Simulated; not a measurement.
# Single-point calculation, with input and output: NbP₂

The run: single-point calculation of NbP₂ (C2/m, 6 atoms in the cell). Method and program: DFT, PBE, plane waves, norm-conserving potentials, no spin polarisation.

The structure derives from a Materials Project entry.

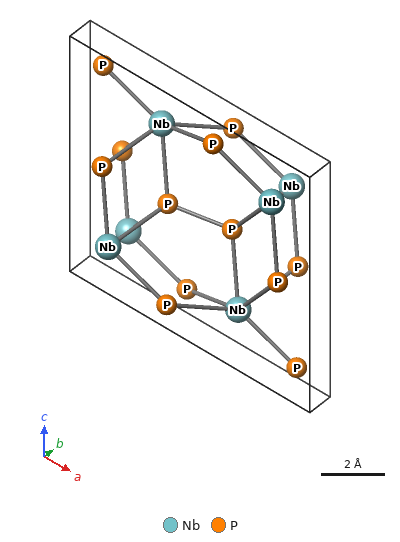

Fig. 1: The structure (ball-and-stick view of the cell 2 times as large as that of the calculation, set on its symmetry axes, seen slightly off an axis).

**Results in brief**

```json
{"quantity": "outcome", "value": "converged"}
{"quantity": "space group (tolerance 0.01 Å)", "value": "C2/m (12)"}
{"quantity": "electrons treated", "value": "46"}
{"quantity": "free energy", "value": "−4136.2879 eV"}
{"quantity": "Fermi energy", "value": "12.816 eV"}
{"quantity": "pressure", "value": "−0.51 GPa"}
{"quantity": "largest force (length of the vector)", "value": "0.032 eV/Å"}
{"quantity": "hardware", "value": "8 threads of Intel Xeon (Sapphire Rapids), 32 GiB of memory available, shared host"}
{"quantity": "wall time", "value": "1.5 s (CPU time 11 s)"}
{"quantity": "peak memory", "value": "0.58 GiB"}
```

**Remarks**

Settings chosen away from the usual ones: hamiltonian.pseudopotentials = {"kind": "nc", "accuracy": "standard"}. Warnings of the run: the cutoff is below the recommended one.

**Input file**
```yaml
crystal:
  lattice:
    - [4.4521786451, -1.6461496402, 0.0054288469]
    - [4.4521786451, 1.6461496402, 0.0054288469]
    - [-3.6809271381, 0.0, 6.6291951235]
  atoms:
    - { symbol: Nb, position: [0.8404464039, 0.8404464039, 0.7996335836] }
    - { symbol: Nb, position: [0.1595535961, 0.1595535961, 0.2003664164] }
    - { symbol: P, position: [0.5968849802, 0.5968849802, 0.9001624425] }
    - { symbol: P, position: [0.4031150198, 0.4031150198, 0.0998375575] }
    - { symbol: P, position: [0.133986126, 0.133986126, 0.5260072388] }
    - { symbol: P, position: [0.866013874, 0.866013874, 0.4739927612] }
basis:
  ecutwfc: 420
  ecutrho_ratio: 4
kpoints:
  mp_grid: { grid: [10, 10, 4] }
hamiltonian:
  xc: pbe
  pseudopotentials: { kind: nc, accuracy: standard }
scf:
  occupations: { method: gaussian, width: 0.05 }
output:
  forces: true
  stress: true
```

Command:
```bash
dft run input.yaml --threads 8 --pin off --max-ram 15360MiB --backend cpu --events-out ev --progress --plain --runs-dir out
```

**What the program printed**
```
Warning: basis.ecutwfc = 420 eV is below the records' recommended 1115.666836 eV, and the density's cutoff is lower with it unless basis.ecutrho_ratio is high enough to keep the records' density cutoff: compare with a run at a higher cutoff
Warning: basis.ecutrho_ratio = 4 (ecutrho = 1680 eV) is below the records' recommended 4462.667344 eV
Engine: dft, x86_64-unknown-linux-gnu
Pseudopotentials: kind: nc
Pseudopotential: Nb, nc, valence charge 13, recommended cutoff 1115.666836 eV (normal), Nb.nc.paw (PseudoDojo's, or run here from an input of PseudoDojo's; its table is named by hamiltonian.pseudopotentials.accuracy)
Pseudopotential: P, nc, valence charge 5, recommended cutoff 598.650497 eV (normal), P.nc.paw (PseudoDojo's, or run here from an input of PseudoDojo's; its table is named by hamiltonian.pseudopotentials.accuracy)
Functional definition: PBE
  parameter kappa = 0.804
  parameter beta = 0.06672455060314922
  exchange = pbe_x(kappa = kappa, mu = beta*pi^2/3)
  correlation = pbe_c(beta = beta)
Crystal: 6 atoms, lattice volume = 97.236 Å³
Basis set: ecut = 420 eV, 1899 PW (Γ), exchange–correlation on 64×64×108 points (8 copies of the dense FFT grid, shifted against one another)
Bands: 29, of which v1, the nominal top of the filled ones, is band 23 counted from 1 (22 counted from 0)
Symmetry: 4 space group operations
Space group: C2/m (ITA 12), of the structure as read, at distance tolerance 4.6e-5 Å
k-points: 117 of 400
Non-local potential: Nb, projectors of the file, l = 0: 2, l = 1: 2, l = 2: 2
Non-local potential: P, projectors of the file, l = 0: 2, l = 1: 2, l = 2: 2
Initial density: superposition of atomic densities (chi_scale 0.1, normalization cell, long waves kept (reshape's long-wave potential 0.05 eV rms))
Initial wavefunctions: pseudopotential atomic-orbital guess
Functional: x = pbe(κ = 0.804, μ = 0.2195149727645171), c = pbe(β = 0.06672455060314922)
SCF iter   1: F=—  HF=-4137.604096 eV  |F-HF|=—  |Δ(HF+E_count)|=         —  Δρ=7.45e-2  dr2=5.62e0  ethr=3.10e-3  ⟨swp⟩=6.6  Hψ=16121  notcnv=0
preconditioner: auto → Resta (q_TF=auto, 2.408 Å⁻¹)  ε∞=8.7  [insulator: Δε(μ)=0.068 eV  Ē_g=7.434 eV  σ=0.050 eV  W_gap=0.65  n_scr=20 (ndim 8)  ℏωp=20.6 eV  f_vac=0.000  D(μ)=0.22/eV (n_scr^D=0)  ε∞_Penn≈8.7]
SCF iter   2: F=—  HF=-4136.469384 eV  |F-HF|=—  |Δ(HF+E_count)|=    1.13e0  Δρ=3.22e-2  dr2=9.89e-1  ethr=3.10e-3  ⟨swp⟩=3.0  Hψ=8937  notcnv=0  defer=192
preconditioner: auto → Kerker (q_TF=auto, 2.408 Å⁻¹)  [metal: Δε(μ)=0.043 eV  Ē_g=7.121 eV  σ=0.050 eV  W_gap=0.41  n_scr=20 (ndim 8)  ℏωp=20.6 eV  f_vac=0.000  D(μ)=0.37/eV (n_scr^D=0)]
SCF iter   3: F=—  HF=-4136.320416 eV  |F-HF|=—  |Δ(HF+E_count)|=   1.49e-1  Δρ=1.26e-2  dr2=1.84e-1  ethr=2.15e-3  ⟨swp⟩=2.9  Hψ=5051  notcnv=0  defer=192
SCF iter   4: F=—  HF=-4136.287394 eV  |F-HF|=—  |Δ(HF+E_count)|=   3.30e-2  Δρ=2.17e-3  dr2=4.61e-3  ethr=4.01e-4  ⟨swp⟩=2.6  Hψ=5576  notcnv=0  defer=75
automatic band count: iteration 4 solves 28 bands in place of 29: the levels show a gap, and the empty bands left out lie too high to hold charge; the band table lists the bands solved (type scf.n_extra_bands for more)
SCF iter   5: F=—  HF=-4136.287860 eV  |F-HF|=—  |Δ(HF+E_count)|=   4.66e-4  Δρ=4.56e-4  dr2=3.20e-4  ethr=1.00e-5  ⟨swp⟩=2.6  Hψ=5171  notcnv=0  defer=75
SCF iter   6: F=—  HF=-4136.287918 eV  |F-HF|=—  |Δ(HF+E_count)|=   5.82e-5  Δρ=9.74e-5  dr2=1.11e-5  ethr=6.96e-7  ⟨swp⟩=2.0  Hψ=4891  notcnv=0  defer=75
SCF iter   7: F=—  HF=-4136.287940 eV  |F-HF|=—  |Δ(HF+E_count)|=   2.22e-5  Δρ=2.10e-5  dr2=6.11e-7  ethr=2.42e-8  ⟨swp⟩=2.0  Hψ=5007  notcnv=0  defer=75
SCF iter   8: F=-4136.287941 eV  HF=-4136.287941 eV  |F-HF|=5.61e-9  |Δ(HF+E_count)|=   1.67e-7  Δρ=5.08e-6  dr2=3.88e-8  ethr=2.17e-10  ⟨swp⟩=5.4  Hψ=13678  notcnv=0
SCF 1 converged in 8 iterations: F = -4136.287941 eV  dr2 = 3.88e-8
SCF converged after 8 iterations
Free energy (F): -4136.287941 eV
Harris-Foulkes:  -4136.287941 eV  (|F-HF|=5.61e-9)
Internal energy: -4136.287454 eV  (E = F + TS)
E sigma→0 (E₀):  -4136.287697 eV
Entropy (-TS):   -0.000487 eV (-0.081 meV/atom)
Fermi energy:    12.816487 eV
--- Per-component energies (eV) ---
  E_band       = -143.831427
  E_kinetic    = 1243.892101
  E_local      = -2552.121074  (includes V_loc(G=0)·N_el)
  E_nonlocal   = 546.842007
  E_hartree    = 700.136894
  E_xc         = -935.270796
  E_vxc        = -782.717179  (∫ρ·V_xc dr)
  E_ewald      = -3139.766585
  E_smearing   = -0.000487  (= −TS)
  E_closure    = 0.000000  (closes the sum)
  Σ components = -4136.287941   (vs F -4136.287941, Δ=0.00e0)
--- Forces (eV/Å), atoms counted from 1 ---
  atom   1  Nb    -0.01546270     0.00000000    -0.02813302
  atom   2  Nb     0.01546270     0.00000000     0.02813302
  atom   3  P      0.00800443     0.00000000    -0.00930803
  atom   4  P     -0.00800443     0.00000000     0.00930803
  atom   5  P     -0.01012185     0.00000000     0.00797918
  atom   6  P      0.01012185     0.00000000    -0.00797918
  max |Σ_I F_I| component: 3.47e-18 eV/Å
--- Stress (GPa, compression-positive) ---
       -0.523463      -0.000000       0.059484
       -0.000000      -0.705273      -0.000000
        0.059484      -0.000000      -0.291306
  P = ⅓ Tr σ = -0.5067 GPa (-5.067 kbar)
```
